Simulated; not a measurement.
# LiAs+ (sextet): from Hartree-Fock to the top rungs, cc-pVTZ, part 2 of 2

Gaussian basis; cc-pVTZ, core rule «outside noble gas», up to 15 orbitals frozen. The steps go on from the part before.

### Step 6. CISD

File in.yaml:

```yaml
crystal:
  periodic: [false, false, false]
  atoms:
    - {symbol: As, position_ang: [0.000000, 0.000000, 0.000000]}
    - {symbol: Li, position_ang: [0.000000, 0.000000, 2.745500]}
basis:
  gaussian: {orbitals: cc-pVTZ}
total_charge: 1
magnetization: {spin_polarized: false, initial_magnetization: 5}
correlation: {active_space: {ras: {orbitals: [0, 5, 53], electrons: 5, max_holes: 2, max_particles: 2}, fixed_orbitals: true}}
```

Started as:

```sh
$ dft run in.yaml --threads 1 --pin off --events-out ev --progress --plain --max-ram 2393MiB
```

Output:

```text
Functional definition: HF
  name "HF"
  cite "Fock, Z. Phys. 61, 126 (1930) doi:10.1007/BF01340294"
  parent pbe
  exchange = exact_x
  correlation = 0
446 factors; integrals over basis functions are off by at most 1.7e-3 eV
mean field evaluation 1: about -60982.8054 eV, gradient 8.2e0 eV
mean field evaluation 2: about -60982.8127 eV, gradient 8.2e0 eV
mean field evaluation 4: about -60983.8029 eV, gradient 9.8e-1 eV
mean field evaluation 8: about -60983.8129 eV, gradient 9.2e-3 eV
mean field evaluation 16: about -60983.2362 eV, gradient 2.6e0 eV
mean field -60983.81288307 eV, -2241.1137871397 hartree, gradient 1.7e-6 eV, S^2 8.750000; 2 other end points of the search recorded, 0 dependent functions left out
reference -60983.81288307 eV, -2241.1137871397 hartree; 20, 15 occupied and 53, 58 virtual orbitals, 446 factors
state -60984.63603370 eV, -2241.1440373675 hartree
Total energy: -60984.63603370 eV, -2241.1440373675 hartree
```

Run time: 1.9 s. Hardware: 1 thread of Arm Neoverse V1, shared host.

From the report: 3,634 determinants.

### Step 7. CCSDT(Q) on ROHF

Edit in.yaml of step 6 so:

```diff
@@ -9,2 +9,2 @@
 magnetization: {spin_polarized: false, initial_magnetization: 5}
-correlation: {active_space: {ras: {orbitals: [0, 5, 53], electrons: 5, max_holes: 2, max_particles: 2}, fixed_orbitals: true}}
+correlation: {method: ccsdt_q, electrons: outside_noble_gas}
```

Launched as before.

Output:

```text
Functional definition: HF
  name "HF"
  cite "Fock, Z. Phys. 61, 126 (1930) doi:10.1007/BF01340294"
  parent pbe
  exchange = exact_x
  correlation = 0
770 factors; integrals over basis functions are off by at most 2.6e-7 eV
mean field evaluation 1: about -60982.8031 eV, gradient 8.2e0 eV
mean field evaluation 2: about -60982.8119 eV, gradient 8.2e0 eV
mean field evaluation 4: about -60983.8025 eV, gradient 9.8e-1 eV
mean field evaluation 8: about -60983.8129 eV, gradient 9.4e-3 eV
mean field evaluation 16: about -60983.7923 eV, gradient 2.3e-1 eV
mean field evaluation 32: about -60982.6723 eV, gradient 9.7e-3 eV
mean field evaluation 64: about -60981.3776 eV, gradient 3.1e-1 eV
mean field evaluation 96: about -60982.6723 eV, gradient 1.4e-3 eV
mean field -60983.81289342 eV, -2241.1137875202 hartree, gradient 3.0e-6 eV, S^2 8.750000; 4 other end points of the search recorded, 0 dependent functions left out
determinant -60983.81289342 eV, -2241.1137875202 hartree, with singles and doubles -60984.61796555 eV, -2241.1433733754 hartree
determinant -60982.67233174 eV, -2241.0718726514 hartree, with singles and doubles -60983.47164926 eV, -2241.1012470284 hartree
determinant -60981.37377873 eV, -2241.0241517087 hartree, with singles and doubles -60982.22866674 eV, -2241.0555682634 hartree
15 core orbitals not correlated: weight in the atoms' cores, before any rotation towards them, 1.000 or more for the frozen orbitals, at most 0.000 for the correlated occupied ones
reference -60983.81289342 eV, -2241.1137875202 hartree; 5, 0 occupied and 53, 58 virtual orbitals, 770 factors
second order -0.62505237 eV of doubles, -0.00000013 eV of singles
cycle   1  -0.77044562 eV  change   -1.5e-1 eV  update   3.3e-2
cycle   2  -0.84194110 eV  change   -7.1e-2 eV  update   1.5e-2
cycle   3  -0.84609589 eV  change   -4.2e-3 eV  update   6.4e-3
cycle   4  -0.84397042 eV  change    2.1e-3 eV  update   1.4e-3
cycle   5  -0.84395988 eV  change    1.1e-5 eV  update   3.8e-4
cycle   6  -0.84416827 eV  change   -2.1e-4 eV  update   1.2e-4
cycle   7  -0.84416841 eV  change   -1.4e-7 eV  update   4.2e-5
cycle   8  -0.84414949 eV  change    1.9e-5 eV  update   1.7e-5
cycle   9  -0.84414933 eV  change    1.6e-7 eV  update   6.7e-6
cycle  10  -0.84415148 eV  change   -2.1e-6 eV  update   1.8e-6
cycle  11  -0.84415144 eV  change    3.5e-8 eV  update   6.9e-7
cycle  12  -0.84415143 eV  change    8.6e-9 eV  update   3.2e-7
perturbative correction -0.00005024 eV, -0.0000018465 hartree
Total energy: -60984.65709510 eV, -2241.1448113597 hartree
```

It took 17 s on 1 thread of Arm Neoverse V1, shared host; peak memory 0.35 GiB.

From the report: correlation -0.8442 eV; T1 0.016; largest double amplitude 0.03.

### Step 8. CCSDT(Q) on UHF

Edit in.yaml of step 7 so:

```diff
@@ -8,3 +8,3 @@
 total_charge: 1
-magnetization: {spin_polarized: false, initial_magnetization: 5}
+magnetization: {spin_polarized: true, initial_magnetization: 5}
 correlation: {method: ccsdt_q, electrons: outside_noble_gas}
```

The command is unchanged.

Output:

```text
Functional definition: HF
  name "HF"
  cite "Fock, Z. Phys. 61, 126 (1930) doi:10.1007/BF01340294"
  parent pbe
  exchange = exact_x
  correlation = 0
770 factors; integrals over basis functions are off by at most 2.6e-7 eV
mean field evaluation 1: about -60983.5865 eV, gradient 4.6e0 eV
mean field evaluation 2: about -60983.5991 eV, gradient 4.7e0 eV
mean field evaluation 4: about -60983.8660 eV, gradient 4.4e-1 eV
mean field evaluation 8: about -60983.8737 eV, gradient 3.6e-3 eV
mean field evaluation 16: about -60983.8532 eV, gradient 2.0e-1 eV
mean field evaluation 32: about -60982.7300 eV, gradient 4.8e-3 eV
mean field evaluation 64: about -60980.9606 eV, gradient 1.3e0 eV
mean field -60983.87370164 eV, -2241.1160221809 hartree, gradient 1.1e-6 eV, S^2 8.751862; 4 other end points of the search recorded, 0 dependent functions left out
determinant -60983.87370164 eV, -2241.1160221809 hartree, with singles and doubles -60984.67440716 eV, -2241.1454475662 hartree
determinant -60982.73001608 eV, -2241.0739925120 hartree, with singles and doubles -60983.52532146 eV, -2241.1032194455 hartree
determinant -60981.43338083 eV, -2241.0263420453 hartree, with singles and doubles -60982.28388108 eV, -2241.0575973530 hartree
15 core orbitals not correlated: weight in the atoms' cores, before any rotation towards them, 1.000 or more for the frozen orbitals, at most 0.000 for the correlated occupied ones
reference -60983.87370164 eV, -2241.1160221809 hartree; 5, 0 occupied and 53, 58 virtual orbitals, 770 factors
second order -0.62146941 eV of doubles, -0.00000000 eV of singles
cycle   1  -0.76622001 eV  change   -1.4e-1 eV  update   3.3e-2
cycle   2  -0.83739455 eV  change   -7.1e-2 eV  update   1.5e-2
cycle   3  -0.84150830 eV  change   -4.1e-3 eV  update   6.4e-3
cycle   4  -0.83940722 eV  change    2.1e-3 eV  update   1.4e-3
cycle   5  -0.83940424 eV  change    3.0e-6 eV  update   3.8e-4
cycle   6  -0.83960935 eV  change   -2.1e-4 eV  update   1.2e-4
cycle   7  -0.83960927 eV  change    8.4e-8 eV  update   4.1e-5
cycle   8  -0.83959074 eV  change    1.9e-5 eV  update   1.6e-5
cycle   9  -0.83959062 eV  change    1.2e-7 eV  update   6.6e-6
cycle  10  -0.83959267 eV  change   -2.1e-6 eV  update   1.8e-6
cycle  11  -0.83959272 eV  change   -4.5e-8 eV  update   6.9e-7
cycle  12  -0.83959267 eV  change    5.2e-8 eV  update   3.2e-7
perturbative correction -0.00005405 eV, -0.0000019862 hartree
Total energy: -60984.71334835 eV, -2241.1468786285 hartree
```

Wall time 17 s (1 thread of Arm Neoverse V1, shared host); peak memory 0.34 GiB.

From the report: ⟨S²⟩ of the determinant 8.752 (pure sextet: 8.75); correlation -0.8396 eV; T1 0.016; largest double amplitude 0.03.

### Step 9. Full CI

Edit in.yaml of step 8 so:

```diff
@@ -8,3 +8,3 @@
 total_charge: 1
-magnetization: {spin_polarized: true, initial_magnetization: 5}
-correlation: {method: ccsdt_q, electrons: outside_noble_gas}
+magnetization: {spin_polarized: false, initial_magnetization: 5}
+correlation: {method: fci, electrons: outside_noble_gas}
```

Launched as before.

Output:

```text
Functional definition: HF
  name "HF"
  cite "Fock, Z. Phys. 61, 126 (1930) doi:10.1007/BF01340294"
  parent pbe
  exchange = exact_x
  correlation = 0
770 factors; integrals over basis functions are off by at most 2.6e-7 eV
mean field evaluation 1: about -60982.8031 eV, gradient 8.2e0 eV
mean field evaluation 2: about -60982.8119 eV, gradient 8.2e0 eV
mean field evaluation 4: about -60983.8025 eV, gradient 9.8e-1 eV
mean field evaluation 8: about -60983.8129 eV, gradient 9.4e-3 eV
mean field evaluation 16: about -60983.2381 eV, gradient 2.6e0 eV
mean field -60983.81289342 eV, -2241.1137875202 hartree, gradient 3.0e-6 eV, S^2 8.750000; 2 other end points of the search recorded, 0 dependent functions left out
mean field evaluation 32: about -60983.8721 eV, gradient 1.9e-1 eV
15 core orbitals not correlated: weight in the atoms' cores, before any rotation towards them, 1.000 or more for the frozen orbitals, at most 0.000 for the correlated occupied ones
reference -60983.81289342 eV, -2241.1137875202 hartree; 5, 0 occupied and 53, 58 virtual orbitals, 770 factors
Error: with vectors over 1147884 determinants and the model space of their search the run needs 4.05 GiB of the host's memory, and 2.33 GiB are given
refused for memory
```

Run time: 2.9 s. Hardware: 1 thread of Arm Neoverse V1, shared host; peak memory 0.35 GiB.

The run was refused for memory; it gives no energy for the table.

### Step 10. Full CI in the symmetry of the determinant

Edit in.yaml of step 9 so:

```diff
@@ -6,3 +6,3 @@
 basis:
-  gaussian: {orbitals: cc-pVTZ}
+  gaussian: {orbitals: cc-pVTZ, occupation: {up: {"A1": 11, "A2": 1, "B1": 4, "B2": 4}, down: {"A1": 8, "A2": 1, "B1": 3, "B2": 3}}}
 total_charge: 1
```

Same command.

Output:

```text
Functional definition: HF
  name "HF"
  cite "Fock, Z. Phys. 61, 126 (1930) doi:10.1007/BF01340294"
  parent pbe
  exchange = exact_x
  correlation = 0
770 factors; integrals over basis functions are off by at most 2.6e-7 eV
mean field evaluation 1: about -60982.8031 eV, gradient 8.2e0 eV
mean field evaluation 2: about -60983.7801 eV, gradient 8.3e-1 eV
mean field evaluation 4: about -60983.8127 eV, gradient 1.5e-1 eV
mean field evaluation 8: about -60983.8129 eV, gradient 2.4e-5 eV
mean field -60983.81289342 eV, -2241.1137875202 hartree, gradient 2.6e-6 eV, S^2 8.750000; 0 other end points of the search recorded, 0 dependent functions left out
mean field evaluation 16: about -60983.8711 eV, gradient 2.0e-1 eV
15 core orbitals not correlated: weight in the atoms' cores, before any rotation towards them, 1.000 or more for the frozen orbitals, at most 0.000 for the correlated occupied ones
reference -60983.81289342 eV, -2241.1137875202 hartree; 5, 0 occupied and 53, 58 virtual orbitals, 770 factors
Error: with vectors over 1147884 determinants and the model space of their search the run needs 4.05 GiB of the host's memory, and 2.33 GiB are given
refused for memory
```

Run time: 2.9 s. Hardware: 1 thread of Arm Neoverse V1, shared host; peak memory 0.38 GiB.

The run was refused for memory; it gives no energy for the table.

### Step 11. All levels against the top one

No level here is safe as a reference; RCCSDT(Q) serves as a yardstick only. Rows without a time come out of other runs: HF, MP2 and CCSD of CCSD(T), CCSDT of CCSDT(Q). The times of RCCSD(T), UCCSD(T) include forces.

Differences are taken before rounding.

| method | energy from the lowest RHF (meV) | from RCCSDT(Q) (meV) | time |
| --- | --- | --- | --- |
| RHF | 0.0 | +844.2 |  |
| UHF | -60.8 | +783.4 |  |
| RMP2 | -625.1 | +219.2 |  |
| UMP2 | -682.3 | +161.9 |  |
| CISD | -823.2 | +21.1 | 1.9 s |
| RCCSD | -828.3 | +16.0 |  |
| UCCSD | -884.7 | -40.5 |  |
| RCCSD(T) | -840.5 | +3.7 | 6.5 s |
| UCCSD(T) | -896.8 | -52.6 | 6.5 s |
| BCCD(T) | -840.5 | +3.7 | 3.5 s |
| RCCSDT | -844.2 | +0.1 |  |
| UCCSDT | -900.4 | -56.2 |  |
| RCCSDT(Q) | -844.2 | 0 | 17 s |
| UCCSDT(Q) | -900.5 | -56.3 | 17 s |

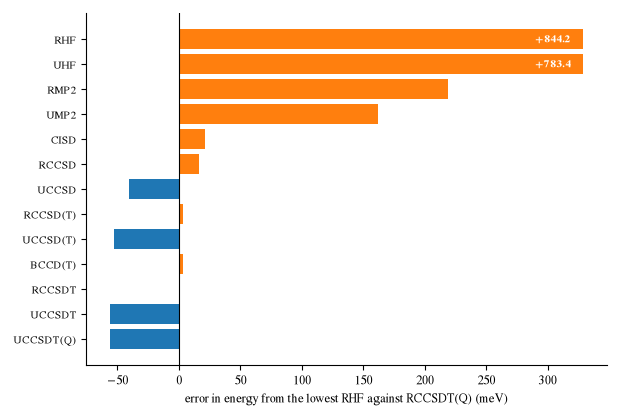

Deviations from RCCSDT(Q), method by method. Bars with a number in them are cut short.

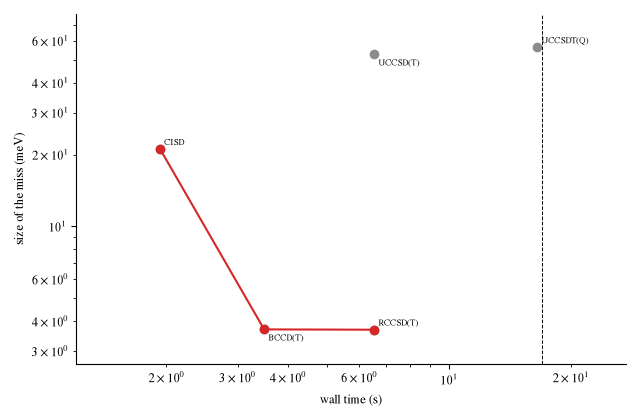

Miss against cost. Red marks the levels that no quicker level drawn beats (of those quicker than the yardstick), and the dashed line is the time of RCCSDT(Q). Times are from a shared host.

### Step 12. Results

What follows sums up all 2 parts.

| quantity | value |
| --- | --- |
| RCCSDT(Q) below the RHF energy | -0.8442 eV |
| RMP2 from RCCSDT(Q) | +219.2 meV |
| UMP2 from RCCSDT(Q) | +161.9 meV |
| RCCSD from RCCSDT(Q) | +16.0 meV |
| RCCSD(T) from RCCSDT(Q) | +3.7 meV |
| UCCSD(T) from RCCSDT(Q) | -52.6 meV |
| UCCSDT(Q) from RCCSDT(Q) | -56.3 meV |
| T1 diagnostic | 0.016 |

**Reading.** RCCSD(T) misses by +3.7 meV, 0.4 % of the correlation energy. CCSD(T) misses by +3.7 meV on the restricted determinant and by -52.6 meV on the unrestricted one; the two need not hold the same state or core.
